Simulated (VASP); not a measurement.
# Lattice of FeP across functionals and dispersion corrections

How close do the usual functionals, with and without dispersion, come to the cell of FeP? The levels: LDA, PBEsol, r2SCAN, r2SCAN + rVV10, rev-vdW-DF2 and AM05. The start is a cell from a database of measured crystal structures.

Program: VASP 6.6.1. Level of theory: LDA, spin-polarised from a ferromagnetic start; plane waves and PAW (Fe, P), in the first sound run; inputs show where later runs differ. Results are calculated unless marked as measured.

**What experiment says.**

For FeP, orthorhombic MnP-type (bulk crystal, 300 K), “Lattice dynamics in the double-helix antiferromagnet FeP” (2020, arxiv:2009.07267) quotes earlier work: lattice constant a (a, Pnma setting) 5.197 Å [room-temperature value cited from earlier work]; lattice constant b (b, Pnma setting) 3.099 Å [room-temperature value cited from earlier work]; lattice constant c (c, Pnma setting) 5.794 Å [room-temperature value cited from earlier work].

### 1. Starting point

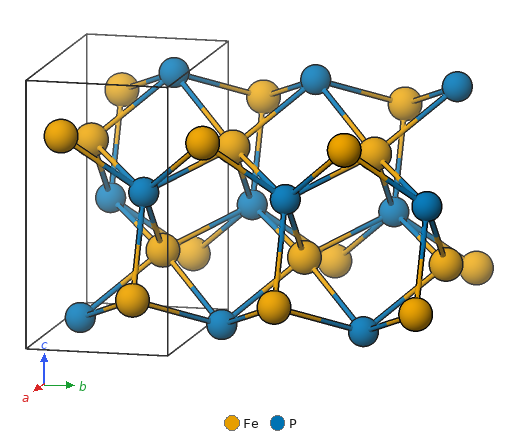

The starting structure, seen slightly off an axis (iron orange, phosphorus blue). 1×3×1 cells are drawn. Some periodic images of atoms are drawn too.

### 2. Relaxation with LDA

The start need not lie at this functional's minimum. ISIF = 3 frees volume, shape and positions, and EDIFFG sets the threshold on forces and stress at which the search stops. LDA, the lowest rung, knows the local density alone.

INCAR

```
SYSTEM = FeP
PREC = Accurate
ENCUT = 520
EDIFF = 1E-06
NELM = 100
ISMEAR = -1
SIGMA = 0.05
LREAL = .FALSE.
ALGO = Normal
GGA = CA
NBANDS = 45
ISPIN = 2
MAGMOM = 3 3 3 3 0 0 0 0
LASPH = .TRUE.
LMAXMIX = 4
LORBIT = 11
LWAVE = .FALSE.
LCHARG = .FALSE.
KPAR = 8
IBRION = 2
NSW = 60
ISIF = 3
EDIFFG = -0.01
```

POSCAR

```
FeP
1.0
    5.1870000000      0.0000000000      0.0000000000
    0.0000000000      3.0930000000      0.0000000000
    0.0000000000      0.0000000000      5.7930000000
Fe P
4 4
Direct
    0.9950000000      0.7500000000      0.2000000000
    0.0050000000      0.2500000000      0.8000000000
    0.5050000000      0.2500000000      0.7000000000
    0.4950000000      0.7500000000      0.3000000000
    0.8100000000      0.7500000000      0.5700000000
    0.1900000000      0.2500000000      0.4300000000
    0.6900000000      0.2500000000      0.0700000000
    0.3100000000      0.7500000000      0.9300000000
```

KPOINTS

```
Automatic mesh
0
Gamma
5 9 5
0 0 0
```

PAW data sets: Fe and P (PBE family, release 64).

The run is started by

```
> mpirun -np 8 vasp_std
```

The log of the run:

```text
[banner, memory and clock lines left out]
running    8 mpi-ranks, on    1 nodes
 distrk:  each k-point on    1 cores,    8 groups
 distr:  one band on    1 cores,    1 groups

 POSCAR found type information on POSCAR FeP
 POSCAR found :  2 types and       8 ions
|                                                                             |
|           W    W    AA    RRRRR   N    N  II  N    N   GGGG   !!!           |
|           W    W   A  A   R    R  NN   N  II  NN   N  G    G  !!!           |
|           W    W  A    A  R    R  N N  N  II  N N  N  G       !!!           |
|           W WW W  AAAAAA  RRRRR   N  N N  II  N  N N  G  GGG   !            |
|           WW  WW  A    A  R   R   N   NN  II  N   NN  G    G                |
|           W    W  A    A  R    R  N    N  II  N    N   GGGG   !!!           |
|                                                                             |
|     For optimal performance we recommend to set                             |
|       NCORE = 2 up to number-of-cores-per-socket                            |
|     NCORE specifies how many cores store one orbital (NPAR=cpu/NCORE).      |
|     This setting can greatly improve the performance of VASP for DFT.       |
|     The default, NCORE=1 might be grossly inefficient on modern             |
|     multi-core architectures or massively parallel machines. Do your        |
|     Unfortunately you need to use the default for GW and RPA                |
|     calculations (for HF NCORE is supported but not extensively tested      |
|     yet).                                                                   |
|                                                                             |

|                                                                             |
|               ----> ADVICE to this user running VASP <----                  |
|                                                                             |
|     You enforced a specific xc type in the INCAR file but a different       |
|     [... a line on the potential file left out ...]
|     I HOPE YOU KNOW WHAT YOU ARE DOING!                                     |
|                                                                             |

 LDA part: xc-table for (Slater(with rela. corr.)+CA(PZ))
 , standard interpolation
 POSCAR, INCAR and KPOINTS ok, starting setup
 FFT: planning ... GRIDC
 FFT: planning ... GRID_SOFT
 FFT: planning ... GRID
 WAVECAR not read
 entering main loop
       N       E                     dE             d eps       ncg     rms          rms(c)
DAV:   1     0.409423495664E+03    0.40942E+03   -0.21329E+04  8100   0.131E+03
DAV:   2    -0.299243979459E+02   -0.43935E+03   -0.40830E+03  8120   0.320E+02
DAV:   3    -0.704040753780E+02   -0.40480E+02   -0.37129E+02  9166   0.111E+02
DAV:   4    -0.723649522284E+02   -0.19609E+01   -0.19281E+01 10696   0.233E+01
DAV:   5    -0.724227812087E+02   -0.57829E-01   -0.57751E-01 10338   0.371E+00    0.360E+01
DAV:   6    -0.796432960584E+02   -0.72205E+01   -0.65492E+01 10604   0.109E+02    0.329E+01
DAV:   7    -0.674163136988E+02    0.12227E+02   -0.39881E+01  9476   0.891E+01    0.100E+01
DAV:   8    -0.675304511118E+02   -0.11414E+00   -0.39077E+00 11062   0.103E+01    0.370E+00
DAV:   9    -0.674416869419E+02    0.88764E-01   -0.20311E-01 12169   0.497E+00    0.181E+00
DAV:  10    -0.674347107703E+02    0.69762E-02   -0.24199E-02 11775   0.913E-01    0.803E-01
DAV:  11    -0.674307096076E+02    0.40012E-02   -0.23877E-03 10920   0.416E-01    0.222E-01
DAV:  12    -0.674305044943E+02    0.20511E-03   -0.47248E-04 10961   0.184E-01    0.110E-01
DAV:  13    -0.674304894937E+02    0.15001E-04   -0.64624E-05 12008   0.651E-02    0.536E-02
DAV:  14    -0.674304848204E+02    0.46733E-05   -0.12489E-05 11970   0.243E-02    0.223E-02
DAV:  15    -0.674304844913E+02    0.32919E-06   -0.22939E-06  6603   0.145E-02
   1 F= -.67430484E+02 E0= -.67409245E+02  d E =-.674305E+02  mag=     1.3610
 curvature:   0.00 expect dE= 0.000E+00 dE for cont linesearch  0.000E+00
 trial: gam= 0.00000 g(F)=  0.326E-01 g(S)=  0.167E+01 ort = 0.000E+00 (trialstep = 0.100E+01)
 search vector abs. value=  0.170E+01
 bond charge predicted
       N       E                     dE             d eps       ncg     rms          rms(c)
DAV:   1    -0.776739757920E+02   -0.10243E+02   -0.17943E+02  9325   0.141E+02    0.387E+01
DAV:   2    -0.758393050186E+02    0.18347E+01   -0.54884E+01 10055   0.113E+02    0.231E+01
DAV:   3    -0.677335982145E+02    0.81057E+01   -0.26886E+01  9366   0.818E+01    0.983E+00
DAV:   4    -0.670036874321E+02    0.72991E+00   -0.41296E+00 12412   0.157E+01    0.318E+00
DAV:   5    -0.669463919370E+02    0.57295E-01   -0.10368E-01 13046   0.288E+00    0.179E+00
DAV:   6    -0.669152644260E+02    0.31128E-01   -0.18596E-02 11634   0.134E+00    0.500E-01
DAV:   7    -0.669146064028E+02    0.65802E-03   -0.39968E-03  9555   0.446E-01    0.306E-01
DAV:   8    -0.669142657135E+02    0.34069E-03   -0.97802E-04 12645   0.273E-01    0.175E-01
DAV:   9    -0.669144681622E+02   -0.20245E-03   -0.42407E-04 12474   0.135E-01    0.193E-01
DAV:  10    -0.669142940772E+02    0.17409E-03   -0.15766E-04 12425   0.134E-01    0.759E-02
DAV:  11    -0.669142780771E+02    0.16000E-04   -0.63284E-05 12633   0.422E-02    0.189E-02
DAV:  12    -0.669142772671E+02    0.80994E-06   -0.27078E-06  6592   0.136E-02
   2 F= -.66914277E+02 E0= -.66890041E+02  d E =0.516207E+00  mag=     0.6292
[... from here on, the cycles between the ionic steps are left out ...]
   3 F= -.67802513E+02 E0= -.67781316E+02  d E =-.372028E+00  mag=     1.1863
   4 F= -.67802864E+02 E0= -.67781645E+02  d E =-.372379E+00  mag=     1.1810
   5 F= -.67802774E+02 E0= -.67781541E+02  d E =-.372290E+00  mag=     1.1770
   6 F= -.67806483E+02 E0= -.67786040E+02  d E =-.370809E-02  mag=     1.1719
   7 F= -.67809312E+02 E0= -.67790391E+02  d E =-.653805E-02  mag=     1.1577
   8 F= -.67809491E+02 E0= -.67791494E+02  d E =-.178686E-03  mag=     1.1585
   9 F= -.67810101E+02 E0= -.67791679E+02  d E =-.788811E-03  mag=     1.1583
  10 F= -.67810280E+02 E0= -.67792258E+02  d E =-.178393E-03  mag=     1.1484
  11 F= -.67810404E+02 E0= -.67792225E+02  d E =-.302476E-03  mag=     1.1525
  12 F= -.67810404E+02 E0= -.67792222E+02  d E =-.302990E-03  mag=     1.1525
  13 F= -.67810314E+02 E0= -.67792055E+02  d E =0.904618E-04  mag=     1.1523
 trial-energy change:    0.000090  1 .order    0.000045   -0.000108    0.000198
 step:   0.2138(harm=  0.3654)  dis= 0.00007  next Energy=   -67.810415 (dE=-0.107E-04)
 bond charge predicted
       N       E                     dE             d eps       ncg     rms          rms(c)
DAV:   1    -0.678106617604E+02   -0.34779E-03   -0.63400E-03 10045   0.713E-01    0.166E-01
DAV:   2    -0.678107339572E+02   -0.72197E-04   -0.18800E-03  9992   0.639E-01    0.138E-01
DAV:   3    -0.678104218028E+02    0.31215E-03   -0.60698E-04  9948   0.399E-01    0.430E-02
DAV:   4    -0.678104054222E+02    0.16381E-04   -0.71985E-05 10753   0.538E-02    0.120E-02
DAV:   5    -0.678104040540E+02    0.13682E-05   -0.29471E-06  7782   0.187E-02    0.576E-03
DAV:   6    -0.678104039799E+02    0.74100E-07   -0.88659E-07  4764   0.606E-03
  14 F= -.67810404E+02 E0= -.67792205E+02  d E =0.316989E-06  mag=     1.1525
 curvature:  -0.18 expect dE=-0.101E-04 dE for cont linesearch -0.129E-05
 trial: gam= 0.00000 g(F)=  0.217E-04 g(S)=  0.344E-04 ort =-0.278E-04 (trialstep = 0.872E+00)
 search vector abs. value=  0.561E-04
 reached required accuracy - stopping structural energy minimisation
```

Run time: 3.6 min. Hardware: 8 MPI ranks of Intel Xeon 6975P-C (Granite Rapids), shared host; peak memory 3.4 GiB; 29 min of CPU time.

Lines that name or quote the potential files are left out of all logs, and their timing lines are given in words.

OUTCAR, selected parts (step 2):

```text
ion  position               nearest neighbor table
   1  0.995  0.750  0.200-   8 2.26   6 2.28   6 2.28   7 2.34   7 2.34   5 2.35   4 2.66   4 2.66
                             2 2.79   2 2.79
   2  0.005  0.250  0.800-   7 2.26   5 2.28   5 2.28   8 2.34   8 2.34   6 2.35   3 2.66   3 2.66
                             1 2.79   1 2.79
   3  0.505  0.250  0.700-   6 2.26   8 2.28   8 2.28   5 2.34   5 2.34   7 2.35   2 2.66   2 2.66
                             4 2.79   4 2.79
   4  0.495  0.750  0.300-   5 2.26   7 2.28   7 2.28   6 2.34   6 2.34   8 2.35   1 2.66   1 2.66
                             3 2.79   3 2.79
   5  0.810  0.750  0.570-   4 2.26   2 2.28   2 2.28   3 2.34   3 2.34   1 2.35   6 2.63   6 2.63

  LATTYP: Found a simple orthorhombic cell.
 ALAT       =     3.0930000000
 B/A-ratio  =     1.6770126091
 C/A-ratio  =     1.8729388943

 Subroutine GETGRP returns: Found  8 space group operations
 (whereof  2 operations were pure point group operations)

The static configuration has the point symmetry S_2 .
 The point group associated with its full space group is D_2h.

 Found     45 irreducible k-points:

   k-points           NKPTS =     45   k-points in BZ     NKDIM =     45   number of bands    NBANDS=     45

   dimension x,y,z NGX =    40 NGY =   24 NGZ =   48
   dimension x,y,z NGXF=    80 NGYF=   48 NGZF=   96

   ENCUT  =  520.0 eV  38.22 Ry    6.18 a.u.   9.64  5.75 10.77*2*pi/ulx,y,z

   NELECT =      52.0000    total number of electrons

 k-points in reciprocal lattice and weights: Automatic mesh
   0.00000000  0.00000000  0.00000000       0.004
   0.20000000  0.00000000  0.00000000       0.009
   0.40000000  0.00000000  0.00000000       0.009
   0.00000000  0.11111111  0.00000000       0.009
   0.20000000  0.11111111  0.00000000       0.018
   0.40000000  0.11111111  0.00000000       0.018
   0.00000000  0.22222222  0.00000000       0.009
   0.20000000  0.22222222  0.00000000       0.018
   0.40000000  0.22222222  0.00000000       0.018
[...]
0.20000000  0.44444444  0.40000000       0.036
   0.40000000  0.44444444  0.40000000       0.036

 average (electrostatic) potential at core
       1 -38.7662       2 -38.7662       3 -38.7662       4 -38.7662       5 -79.0810
       6 -79.0810       7 -79.0810       8 -79.0810

 E-fermi :   9.8812

 spin component 1
 k-point     1 :       0.0000    0.0000    0.0000
  band No.  band energies     occupation
    ...
     23       9.0245      1.00000
     24       9.0910      1.00000
     25       9.1551      1.00000
     26       9.5317      0.99908
     27       9.5732      0.99789
     28      10.2900      0.00028
     29      11.5546      0.00000
     30      11.8220      0.00000
     31      13.1109      0.00000
     32      13.3185      0.00000
    ...

 k-point     2 :       0.2000    0.0000    0.0000
  band No.  band energies     occupation
    ...
     22       8.7160      1.00000
     23       8.9874      1.00000
     24       9.1246      1.00000
     25       9.3773      0.99996
     26       9.5426      0.99885
     27      10.0131      0.06677
     28      10.3625      0.00007
     29      11.9785      0.00000
     30      12.0016      0.00000
     31      12.4569      0.00000
    ...

 k-point     3 :       0.4000    0.0000    0.0000
  band No.  band energies     occupation
    ...
     22       8.7011      1.00000
     23       9.0432      1.00000
     24       9.2116      1.00000
     25       9.3143      0.99999
     26       9.3556      0.99997
     27      10.6200      0.00000
     28      11.1817      0.00000
     29      11.2982      0.00000
     30      12.4282      0.00000
     31      12.5193      0.00000
    ...

 k-point     4 :       0.0000    0.1111    0.0000
  band No.  band energies     occupation
    ...
     23       9.0514      1.00000
     24       9.1571      1.00000
     25       9.2379      1.00000
     26       9.4471      0.99983
     27       9.5700      0.99802
     28      10.3453      0.00009
     29      11.5384      0.00000
     30      11.9423      0.00000
     31      12.3906      0.00000
     32      12.6590      0.00000
    ...

 k-point     5 :       0.2000    0.1111    0.0000
  band No.  band energies     occupation
    ...
     23       9.0148      1.00000
     24       9.1179      1.00000
     25       9.4099      0.99992
     26       9.5365      0.99899
     27       9.8169      0.78337
     28      10.4225      0.00002
     29      11.8669      0.00000
     30      12.1423      0.00000
     31      12.3428      0.00000
     32      12.6381      0.00000
    ...

 k-point     6 :       0.4000    0.1111    0.0000
  band No.  band energies     occupation
    ...
     22       8.6672      1.00000
     23       9.0355      1.00000
     24       9.2237      1.00000
     25       9.3843      0.99995
     26       9.3936      0.99994
     27      10.6152      0.00000
     28      10.6901      0.00000
     29      11.5663      0.00000
     30      11.5772      0.00000
     31      12.7731      0.00000
    ...

  Total        0.0524041      0.0371463      0.0396655      0.0000000      0.0000000      0.0000000
  in kB        0.9736921      0.6901953      0.7370027      0.0000000      0.0000000      0.0000000
  external PRESSURE =       0.8002967 kB  Pullay stress =       0.0000000 kB

  energy-cutoff  :      520.00
  volume of cell :       86.23
      direct lattice vectors                 reciprocal lattice vectors
     5.064970284 -0.000000000  0.000000000     0.197434525  0.000000000  0.000000000
    -0.000000000  2.999841618  0.000000000     0.000000000  0.333350932  0.000000000
     0.000000000  0.000000000  5.675167693     0.000000000  0.000000000  0.176206247

 POSITION                                       TOTAL-FORCE (eV/Angst)
 -----------------------------------------------------------------------------------
      5.05352      2.24988      1.14453        -0.003447      0.000000     -0.003662
      0.01145      0.74996      4.53064         0.003447     -0.000000      0.003662
      2.54394      0.74996      3.98212         0.003447     -0.000000     -0.003662
      2.52103      2.24988      1.69305        -0.003447      0.000000      0.003662
      4.09634      2.24988      3.22004        -0.009320      0.000000      0.000573
      0.96863      0.74996      2.45513         0.009320     -0.000000     -0.000573
      3.50111      0.74996      0.38245         0.009320     -0.000000      0.000573
      1.56386      2.24988      5.29271        -0.009320      0.000000     -0.000573
 -----------------------------------------------------------------------------------
    total drift:                               -0.000000      0.000000      0.000000

  FREE ENERGIE OF THE ION-ELECTRON SYSTEM (eV)
  ---------------------------------------------------
  free  energy   TOTEN  =       -67.8104039799 eV

  energy  without entropy=      -67.7740066492  energy(sigma->0) =      -67.79220531

 reached required accuracy - stopping structural energy minimisation

 total charge
# of ion       s       p       d       tot
------------------------------------------
    1        0.465   0.713   6.702   7.879
    2        0.465   0.713   6.702   7.879
    3        0.465   0.713   6.702   7.879
    4        0.465   0.713   6.702   7.879
    5        1.011   1.456   0.000   2.467
    6        1.011   1.456   0.000   2.467
    7        1.011   1.456   0.000   2.467
    8        1.011   1.456   0.000   2.467
--------------------------------------------------
tot          5.903   8.675  26.809  41.386

 magnetization (x)
# of ion       s       p       d       tot
------------------------------------------
    1        0.003   0.001   0.300   0.304
    2        0.003   0.001   0.300   0.304
    3        0.003   0.001   0.300   0.304
    4        0.003   0.001   0.300   0.304
    5       -0.001  -0.009   0.000  -0.010
    6       -0.001  -0.009   0.000  -0.010
    7       -0.001  -0.009   0.000  -0.010
    8       -0.001  -0.009   0.000  -0.010
--------------------------------------------------
tot          0.008  -0.032   1.199   1.175

[... 6 further parts left out ...]
```

The magnetic state follows from one typed start and may not be the lowest. Experiment finds antiferromagnetic order in this phase (below 120 K, arxiv:2003.10968), so this ferromagnetic run describes another state. The PAW data sets were made with PBE, though LDA sets exist; this is a small mismatch. The run keeps the 8 symmetry operations of its start, so it cannot find a distortion of lower symmetry.

Relaxation path:

| step | energy less that of the first step (eV) | largest force (eV/Å) | pressure (GPa) | volume (Å³) |
| --- | --- | --- | --- | --- |
| 1 | 0.0000 | 0.3096 | -16.48 | 92.94 |
| 2 | 0.5162 | 0.4750 | 35.50 | 77.77 |
| 3 | -0.3720 | 0.1107 | -0.56 | 86.54 |
| 4 | -0.3724 | 0.1106 | -0.10 | 86.38 |
| 5 | -0.3723 | 0.1107 | 0.30 | 86.25 |
| 6 | -0.3760 | 0.0577 | 0.30 | 86.23 |
| 7 | -0.3788 | 0.0551 | 0.36 | 86.17 |
| 8 | -0.3790 | 0.0314 | -0.90 | 86.54 |
| 9 | -0.3796 | 0.0356 | -0.33 | 86.37 |
| 10 | -0.3798 | 0.0208 | 0.22 | 86.17 |
| 11 | -0.3799 | 0.0115 | 0.02 | 86.25 |
| 12 | -0.3799 | 0.0116 | -0.14 | 86.25 |
| 13 | -0.3798 | 0.0078 | 0.29 | 86.16 |
| 14 | -0.3799 | 0.0093 | 0.08 | 86.23 |

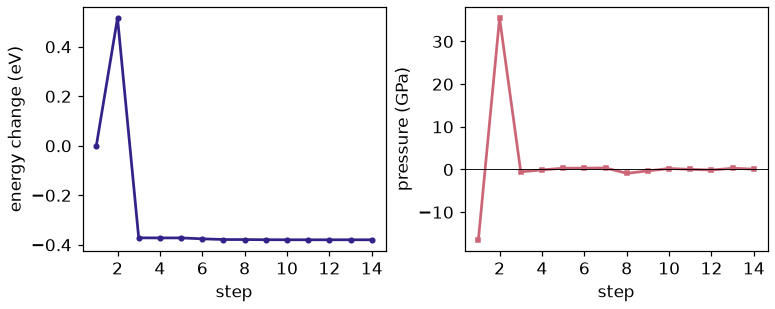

Energy and pressure along the relaxation.

```csv
"conventional cell, symmetrised",before,after,change
a (Å),5.187,5.065,-2.4 %
b (Å),3.093,3.000,-3.0 %
c (Å),5.793,5.675,-2.0 %
volume (Å³/atom),11.62,10.78,-7.2 %
```

The atoms that moved most (Å, as changes of fractional coordinates times the final cell):

```csv
atom,dx,dy,dz,length
Fe2,-0.014,0.000,-0.009,0.017
Fe3,-0.014,0.000,0.009,0.017
Fe1,0.014,0.000,0.009,0.017
Fe4,0.014,0.000,-0.009,0.017
P7,0.006,0.000,-0.015,0.016
P6,0.006,0.000,0.015,0.016
P5,-0.006,0.000,-0.015,0.016
P8,-0.006,0.000,0.015,0.016
```

The relaxed structure:

```xyz
8
Lattice="5.0650 0.0000 0.0000 0.0000 2.9998 0.0000 0.0000 0.0000 5.6752" Properties=species:S:1:pos:R:3 pbc="T T T"
Fe    5.0535    2.2499    1.1445
Fe    0.0115    0.7500    4.5306
Fe    2.5439    0.7500    3.9821
Fe    2.5210    2.2499    1.6931
P     4.0963    2.2499    3.2200
P     0.9686    0.7500    2.4551
P     3.5011    0.7500    0.3825
P     1.5639    2.2499    5.2927
```

Numbers from this step:

* electrons: 52
* bands: 45
* irreducible k-points: 45
* symmetry operations: 8
* free energy (TOTEN): -67.8104 eV
* energy at zero smearing: -67.7922 eV
* Fermi energy: 9.881 eV
* pressure: 0.08003 GPa
* moment of the cell, from the last line of the log: 1.153 μB
* metallic: yes
* SCF cycles over all ionic steps: 104

Spin moment in the PAW sphere by atom:

```
atom  spin moment in the PAW sphere (μB)
 Fe1                               0.304
 Fe2                               0.304
 Fe3                               0.304
 Fe4                               0.304
  P5                              -0.010
  P6                              -0.010
  P7                              -0.010
  P8                              -0.010
```

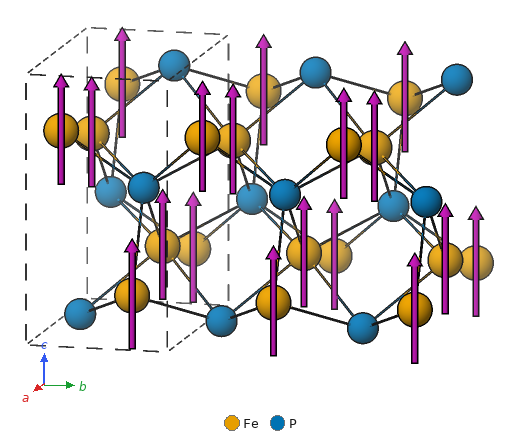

Spin moment in the PAW sphere as arrows, the longest 0.304 μB. Up and down stand for the sign. Arrows give size and sign along the axis of quantisation, drawn up and down the page. 1×3×1 cells are drawn. Some periodic images of atoms are drawn too.

It ends with a largest force of 0.009 eV/Å and a pressure of 0.08 GPa. The volume lies -7.2 % from that of the database's start, which holds the thermal and zero-point expansion of its experiment. LDA is known to overbind. The conventional cell has a = 5.065, b = 3.000 and c = 5.675 Å.

[end of part 1 of 4]

[Lines on the potential files, build, host, timing and source positions are cut from VASP's logs without a mark.]

[Logs are printed without paths, hosts, clocks, repeated set-up lines and the standing remarks that a program may print on its own settings, such as how far it seeks lower states.]

[Hosts, paths, dates, database ids (printed as entryN), source tags and the programs' standing remarks are cut or masked in the printed files.]

[A measured line is paired with the nearest computed mode of its activity, which favours agreement.]

[In band tables of VASP the shares of atoms and orbitals are scaled to a sum of 1 inside the atoms' spheres.]
